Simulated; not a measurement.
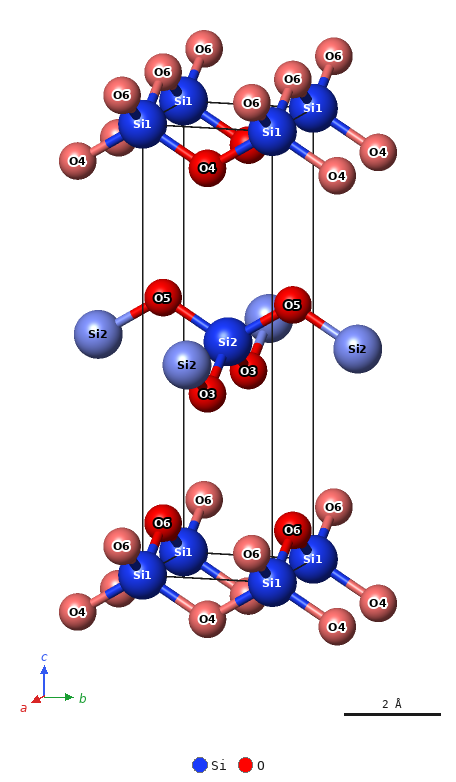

*The input geometry (ball-and-stick view of the cell of the calculation, seen slightly off an axis; neighbours outside the cell are drawn fainter; atoms are numbered from 1 in the order of the input).*

**SiO2: single-point calculation**

System: SiO2 (P4₂/nmc, 6 atoms in the cell).
Method: DFT, PBE, plane waves, PAW, no spin polarisation.

The structure was made by swapping elements on the sites of another compound; it need not be a known phase. Figures and captions count atoms from 1; the log counts them from 0 in places.

## The input
```yaml
crystal:
  lattice:
    - [2.8367153338, 0.0, 0.0]
    - [0.0, 2.8367153338, 0.0]
    - [0.0, 0.0, 9.5532443753]
  atoms:
    - { symbol: Si, position: [0.0, 0.0, 0.0] }
    - { symbol: Si, position: [0.5, 0.5, 0.5] }
    - { symbol: O, position: [0.0, 0.5, 0.410264369] }
    - { symbol: O, position: [0.0, 0.5, 0.910264369] }
    - { symbol: O, position: [0.5, 0.0, 0.589735631] }
    - { symbol: O, position: [0.5, 0.0, 0.089735631] }
basis:
  ecutwfc: 420
kpoints:
  mp_grid: { grid: [4, 4, 2] }
hamiltonian:
  xc: pbe
scf:
  occupations: { method: gaussian, width: 0.02 }
output:
  forces: true
  eigenvalues: true
  stress: true
```

Machine: 2 threads of Intel Xeon @ 2.90GHz (Ice Lake), 192 GiB of memory available, shared host.

Launched with:
```bash
dft run input.yaml --threads 2 --pin off --max-ram 5120MiB --backend cpu --events-out ev --progress --plain --runs-dir out
```

## The program's output
```
Engine: dft, x86_64-unknown-linux-gnu
Pseudopotentials: kind: paw
Pseudopotential: Si, paw, valence charge 4, recommended cutoff 420 eV (normal), Si.paw
Pseudopotential: O, paw, valence charge 6, recommended cutoff 420 eV (normal), O.paw
Functional definition: PBE
  parameter kappa = 0.804
  parameter beta = 0.06672455060314922
  exchange = pbe_x(kappa = kappa, mu = beta*pi^2/3)
  correlation = pbe_c(beta = beta)
Crystal: 6 atoms, lattice volume = 76.875 Å³
Basis set: ecut = 420 eV, 1515 PW (Γ), exchange–correlation on 40×40×128 points (8 copies of the dense FFT grid, shifted against one another)
Bands: 22, of which v1, the nominal top of the filled ones, is band 16 counted from 1 (15 counted from 0)
Symmetry: 16 space group operations
Space group: P42/nmc (ITA 137), of the structure as read, at distance tolerance 4.3e-5 Å
k-points: 12 of 32
Non-local potential: Si, projectors of the file, l = 0: 2, l = 1: 2, l = 2: 2
Non-local potential: O, projectors of the file, l = 0: 2, l = 1: 2, l = 2: 1
PAW form: soft (Blöchl's): semilocal exchange-correlation on the pseudo side does not see the compensation charge
PAW one-centre angular grid: Si, 110 points (default); XC on 64 Gauss nodes
PAW one-centre angular grid: O, 110 points (default); XC on 64 Gauss nodes
Initial density: superposition of atomic densities (neutral atoms: chi_scale 0, normalization atom), corrected by the library's trained network
Initial wavefunctions: pseudopotential atomic-orbital guess
Functional: x = pbe(κ = 0.804, μ = 0.2195149727645171), c = pbe(β = 0.06672455060314922)
SCF iter   1: F=—  HF=-3546.688476 eV  |F-HF|=—  |Δ(HF+E_count)|=         —  Δρ=1.91e-3  dr2=4.13e-3  ethr=1.77e-3  ⟨swp⟩=7.1  Hψ=1517  notcnv=0
preconditioner: auto → Resta (q_TF=auto, 2.358 Å⁻¹)  ε∞=3.2  [insulator: Δε(μ)=5.018 eV  Ē_g=16.114 eV  σ=0.020 eV  W_gap=1.00  n_scr=18 (ndim 8)  ℏωp=24.0 eV  f_vac=0.183  D(μ)=0.00/eV (n_scr^D=0)  ε∞_Penn≈3.2]
SCF iter   2: F=—  HF=-3546.689830 eV  |F-HF|=—  |Δ(HF+E_count)|=   1.35e-3  Δρ=1.00e-3  dr2=8.95e-4  ethr=1.29e-5  ⟨swp⟩=2.0  Hψ=534  notcnv=0  defer=24
SCF iter   3: F=—  HF=-3546.690115 eV  |F-HF|=—  |Δ(HF+E_count)|=   2.84e-4  Δρ=4.96e-4  dr2=1.84e-4  ethr=2.80e-6  ⟨swp⟩=2.2  Hψ=440  notcnv=0
automatic band count: iteration 3 solves 20 bands in place of 22: the levels show a gap, and the empty bands left out lie too high to hold charge; the band table lists the bands solved (type scf.n_extra_bands for more)
SCF iter   4: F=—  HF=-3546.690099 eV  |F-HF|=—  |Δ(HF+E_count)|=   1.61e-5  Δρ=1.17e-4  dr2=2.21e-5  ethr=5.75e-7  ⟨swp⟩=2.2  Hψ=384  notcnv=0
SCF iter   5: F=—  HF=-3546.689896 eV  |F-HF|=—  |Δ(HF+E_count)|=   2.03e-4  Δρ=5.25e-5  dr2=1.29e-6  ethr=6.91e-8  ⟨swp⟩=2.0  Hψ=376  notcnv=0
SCF iter   6: F=-3546.689898 eV  HF=-3546.689898 eV  |F-HF|=2.01e-8  |Δ(HF+E_count)|=   2.32e-6  Δρ=7.79e-6  dr2=2.61e-8  ethr=3.13e-10  ⟨swp⟩=3.6  Hψ=1129  notcnv=0
SCF 1 converged in 6 iterations: F = -3546.689898 eV  dr2 = 2.61e-8
  greatest PAW one-centre occupation: 0.863 electrons in one spin orbital (limit 2), on the O atom at site 4 (counted from 0), in its partial waves of l = 0
```

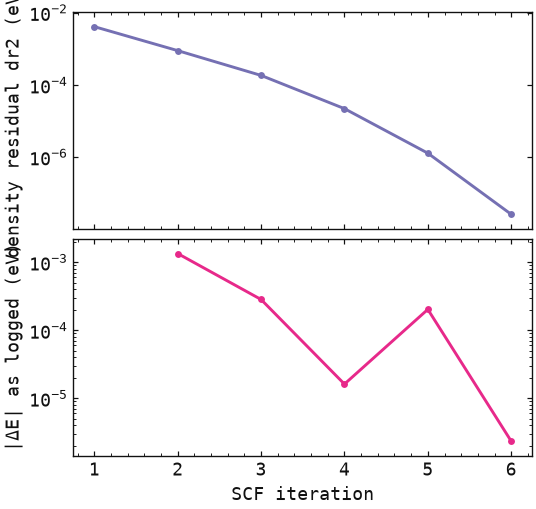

*Convergence of the self-consistent field: density residual dr2 and size of the energy change against the SCF iteration.*

The residual falls at every step.

```
SCF converged after 6 iterations
Free energy (F): -3546.689898 eV
Harris-Foulkes:  -3546.689898 eV  (|F-HF|=2.01e-8)
Internal energy: -3546.689898 eV  (E = F + TS)
E sigma→0 (E₀):  -3546.689898 eV
Fermi energy:    4.895963 eV
--- Per-component energies (eV) ---
  E_band       = -138.274343
  E_kinetic    = 801.033522
  E_local      = -2080.443894  (includes V_loc(G=0)·N_el)
  E_nonlocal   = 239.140550
  E_hartree    = 763.665600
  E_xc         = -408.442555
  E_vxc        = -474.154655  (∫ρ·V_xc dr)
  E_paw        = -1660.683450  (= ΣΔE_a)
  E_vpaw       = -151.191775  (= ΣTr[D̂ρ^β])
  E_aug_tail   = 0.010122  (compensation charges beyond the density's cutoff)
  E_ewald      = -1200.969793
  E_smearing   = -0.000000  (= −TS)
  E_closure    = -0.000000  (closes the sum)
  Σ components = -3546.689898   (vs F -3546.689898, Δ=0.00e0)
--- Forces (eV/Å), atoms counted from 1 ---
  atom   1  Si     0.00000000     0.00000000     0.00000000
  atom   2  Si     0.00000000     0.00000000     0.00000000
  atom   3  O      0.00000000     0.00000000     0.02317438
  atom   4  O      0.00000000     0.00000000     0.02317438
  atom   5  O      0.00000000     0.00000000    -0.02317438
  atom   6  O      0.00000000     0.00000000    -0.02317438
  max |Σ_I F_I| component: 1.04e-17 eV/Å
--- Stress (GPa, compression-positive) ---
       -0.010698       0.000000       0.000000
        0.000000      -0.010698       0.000000
        0.000000       0.000000      -0.105944
  P = ⅓ Tr σ = -0.0424 GPa (-0.424 kbar)
--- Band table (eV; the first three rows and the last of 12) ---
  k-point 0: bands = ["-17.1879", "-17.1537", "-14.6853", "-14.6271", "-1.7079", "-1.7079", "-1.6857", "-1.6857", "-1.2849", "-0.8151", "-0.0727", "0.5945", "2.0427", "2.0427", "2.0861", "2.0861", "7.4123", "8.4731", "9.2410", "9.4217"]
  k-point 1: bands = ["-17.1710", "-17.1710", "-14.6560", "-14.6560", "-1.7061", "-1.7061", "-1.6874", "-1.6874", "-1.1023", "-1.1023", "0.3094", "0.3094", "2.0469", "2.0469", "2.0818", "2.0818", "7.8922", "7.8922", "9.3354", "9.3354"]
  k-point 2: bands = ["-16.6436", "-16.6150", "-14.7455", "-14.7084", "-3.7269", "-3.6793", "-1.4834", "-1.4670", "-1.2433", "-1.0910", "0.2333", "0.6958", "1.6262", "1.8099", "2.1357", "2.1654", "9.1670", "9.6233", "10.5068", "10.9698"]
  k-point 11: bands = ["-14.8417", "-14.8417", "-14.8417", "-14.8417", "-5.7453", "-5.7453", "-2.4919", "-2.4919", "-1.2242", "-1.2242", "0.2414", "0.2414", "0.2414", "0.2414", "1.8007", "1.8007", "10.2522", "10.2522", "10.2522", "10.2522"]
```

## Key numbers

- outcome: converged
- space group (tolerance 0.01 Å): P4₂/nmc (137)
- electrons treated: 32
- free energy: −3546.6899 eV
- Fermi energy: 4.896 eV
- gap on the k-point mesh: 5.03 eV
- pressure: −0.04 GPa
- largest force (length of the vector): 0.023 eV/Å
- wall time: 0.73 s (CPU time 1.3 s)
- peak memory: 0.35 GiB

## Remarks

Settings chosen away from the usual ones: kpoints.mp_grid.grid set to [4, 4, 2] (from [8, 8, 4]). These settings are looser than, or depart from, a standard set-up, so the numbers are not reference values for this system.
